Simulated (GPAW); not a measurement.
# Energy-loss spectra of KCl (Sylvite) at finite momentum

What would EELS show for KCl (Sylvite) at finite q?

Calculated with GPAW 26.7.0; DFT, PBE, plane-wave PAW (GPAW data sets), scalar-relativistic, RPA, finite momentum transfer.

## Step 1: The starting structure

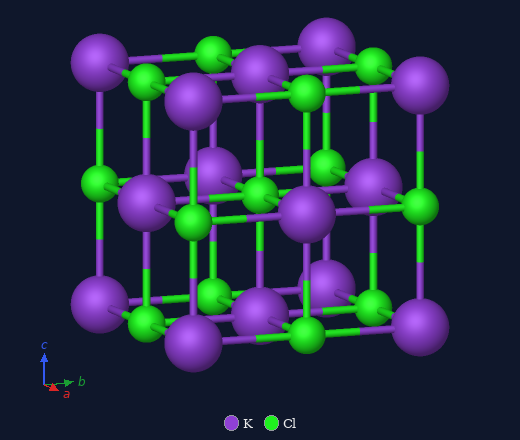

Start, viewed slightly off an axis; potassium purple, chlorine green. This picture shows the conventional cell, with its axes. Some periodic images of atoms are drawn too.

As a file:

```xyz
2
Lattice="0.0000 3.1465 3.1465 3.1465 0.0000 3.1465 3.1465 3.1465 0.0000" Properties=species:S:1:pos:R:3 pbc="T T T"
K     0.0000    0.0000    0.0000
Cl    3.1465    3.1465    3.1465
```

## Step 2: Bands for the response

The response needs many more empty bands than the density does.

This step: DFT, PBE, plane-wave PAW (GPAW data sets), scalar-relativistic, bands at fixed density (GPAW 26.7.0).

Contents of nscf.py:

```python
from ase.dft.bandgap import bandgap
from gpaw import GPAW, FermiDirac

calc = GPAW('gs.gpw').fixed_density(kpts={'size': (10, 10, 10), 'gamma': True}, nbands=60, convergence={'bands': 54},
                                    occupations=FermiDirac(0.001), txt='nscf.txt')
print('gap (eV)', bandgap(calc, output=None)[0])
print('direct gap (eV)', bandgap(calc, direct=True, output=None)[0])
print('top band over the Fermi level (eV)', min(calc.get_eigenvalues(kpt=k)[53] for k in range(len(calc.get_ibz_k_points()))) - calc.get_fermi_level())
calc.write('full.gpw', mode='all')
```

Run with:

```bash
OMP_NUM_THREADS=1 python nscf.py
```

Numbers of over 12 decimals in the logs are rounded to 6 here.

Log:

```text
Diagonalizing LCAO Hamiltonian
Converting LCAO to pw mode
convergence criteria:
- Maximum integral of absolute [eigenst]ate change: 4e-08 eV^2 / valence electron
maximum number of iterations: 150

SCF iterations
|iter     |      energy | eigst |  dens |
|iter:   1||             | +4.00 |       |
|iter:   2||             | +2.75 |       |
|iter:   3||             | +1.55 |       |
[...]
|iter:  14||             | -6.90 |       |
|iter:  15||             | -7.19 |       |
|iter:  16||             | -7.47c|       |
SCF steps: 16
  __  _  _
 | _ |_)|_||  |
 |__||  | ||/\| - 26.7.0

Versions:
  Python: 3.12.14
  ASE:    3.29.0
  Numpy:  2.5.5
  Scipy:  1.18.1
  Libxc:  7.0.0

Input parameters:
  mode=PW(ecut=500.0),
  convergence={'bands': 54},
  gpts=array([24, 24, 24]),
  kpts=MonkhorstPack(size=(10, 10, 10), gamma=True),
  maxiter=150,
  nbands=60,
  occupations=Occupations(name='fermi-dirac', width=0.001, fixmagmom=False),
  parallel={},
  xc=XC(name='PBE')

--- standard output ---
gap (eV) 5.193027
direct gap (eV) 5.193027
top band over the Fermi level (eV) 38.157049
```

It took 97 s on 1 thread of Arm Neoverse V2, shared host; peak memory 0.23 GiB.

This step gave:

| Property | Result |
| --- | --- |
| gap on the k-mesh | 5.193 eV |
| direct gap on the mesh | 5.193 eV |

## Step 3: Loss at finite momentum

At finite momentum transfer the loss function −Im 1/ε shows plasmons and single-particle transitions.

This step: DFT, PBE, plane-wave PAW (GPAW data sets), scalar-relativistic, RPA, finite momentum transfer (GPAW 26.7.0).

Contents of eels.py:

```python
import numpy as np
from gpaw.response.df import DielectricFunction

df = DielectricFunction('full.gpw', frequencies={'type': 'nonlinear', 'domega0': 0.03, 'omega2': 8},
                        ecut=50,
                        eta=0.15,
                        nbands=54,
                        txt='df.txt')
for i, q_c in enumerate([[0.1000000000, 0.0000000000, 0.0000000000], [0.2000000000, 0.0000000000, 0.0000000000], [0.3000000000, 0.0000000000, 0.0000000000], [0.4000000000, 0.0000000000, 0.0000000000]]):
    df.get_eels_spectrum(xc='RPA', q_c=np.array(q_c), filename=f'eels_{i}.csv')
```

Run with:

```bash
OMP_NUM_THREADS=1 python eels.py
```

Log:

```text
Using integrator: PointIntegrator
NonLinearFrequencyDescriptor(from 0.000 to 73.623 eV, 511 points)
Nonperiodic BCs:  [False False False]
Using integrator: PointIntegrator
NonLinearFrequencyDescriptor(from 0.000 to 73.623 eV, 511 points)
Nonperiodic BCs:  [False False False]

Calculating chi0 body with:
    Ground state adapter containing:
    Number of spins: 1
    Number of kpoints: 1000
    Number of irreducible kpoints: 47
    Number of completely occupied states: 8
    Number of partially occupied states: 8

    Linear response parametrization:
    q_c: [0.1, 0.0, 0.0]
    Number of frequency points: 511
    Planewave cutoff: 50.0
    Number of bands: 54
    Number of planewaves: 58
    Broadening (eta): 0.15

Integrating chi0 body.

Symmetries of q_c:
    Direct symmetries (Uq -> q): 6
    Indirect symmetries (TUq -> q): 0
In total 6 allowed symmetries.

220 groups of equivalent kpoints. 78.0% reduction.

Integral kind: spectral function
```

Wall time 79 s (1 thread); peak memory 0.29 GiB.

Numbers from this step:

```
centre of weight of the strongest loss peak in the window : 28.05 eV
```

The loss function −Im 1/ε(q,E) has structure finer than the step of the table below, so its rows give means over 2.5 eV, whole bins alone (the curve runs from 0 to 36 eV). Peaks (eV: height): q = 0.17 Å⁻¹ 12.26: 0.854, 21.48: 0.730, 25.13: 0.898, 28.18: 1.41; q = 0.35 Å⁻¹ 12.34: 0.784, 21.48: 0.736, 25.13: 0.891, 28.18: 1.34; q = 0.52 Å⁻¹ 17.94: 0.730, 21.62: 0.730, 25.13: 0.876, 28.18: 1.25; q = 0.69 Å⁻¹ 18.05: 0.715, 21.62: 0.735, 25.13: 0.832, 28.18: 1.14.

The momentum lies along (-0.58, 0.58, 0.58). The loss function −Im 1/ε(q,E) by energy loss; means over each step:

```
energy loss (eV)  q = 0.17 Å⁻¹  q = 0.35 Å⁻¹  q = 0.52 Å⁻¹  q = 0.69 Å⁻¹
             2.5       0.00223       0.00208       0.00188       0.00166
             5.0        0.0243        0.0192        0.0128       0.00772
             7.5         0.169         0.158         0.140         0.117
            10.0         0.278         0.269         0.253         0.234
            12.5         0.670         0.636         0.580         0.509
            15.0         0.334         0.328         0.316         0.296
            17.5         0.449         0.454         0.460         0.461
            20.0         0.526         0.534         0.543         0.546
            22.5         0.615         0.622         0.628         0.627
            25.0         0.632         0.623         0.617         0.609
            27.5         0.867         0.845         0.825         0.796
            30.0         0.504         0.496         0.489         0.480
            32.5         0.619         0.614         0.615         0.609
```

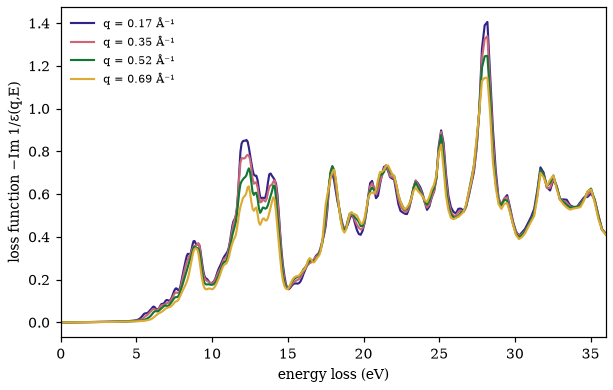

Loss function −Im 1/ε(q,E) against energy loss.

## Step 4: What came out

| Quantity | Value |
| --- | --- |
| centre of weight of the strongest loss peak in the window (loss at finite momentum, q = 0.17 per Å) | 28.0 eV |

In words: At q = 0.17 Å⁻¹ the loss function has distinct maxima near 12.2 eV, 21.4 eV, 25.1 eV and 28.1 eV. Loss at finite momentum: the centre of weight of the main loss peak, taken over the points above half height, moves from 28.0 eV at q = 0.17 Å⁻¹ to 27.9 eV at 0.69 Å⁻¹. Heights and fine structure depend on the k-mesh and the broadening typed. The window ends at 36 eV, and stronger loss can lie above it. Excitons are missing, and the PBE gap sets the onset of loss too low as a rule.

[Machine, clock and banner lines and Python warnings are left out of the logs.]

[Logs are printed without paths, hosts, clocks, repeated set-up lines and the standing remarks that a program may print on its own settings, such as how far it seeks lower states.]

[Hosts, paths, dates, database ids (printed as entryN), source tags and the programs' standing remarks are cut or masked in the printed files.]
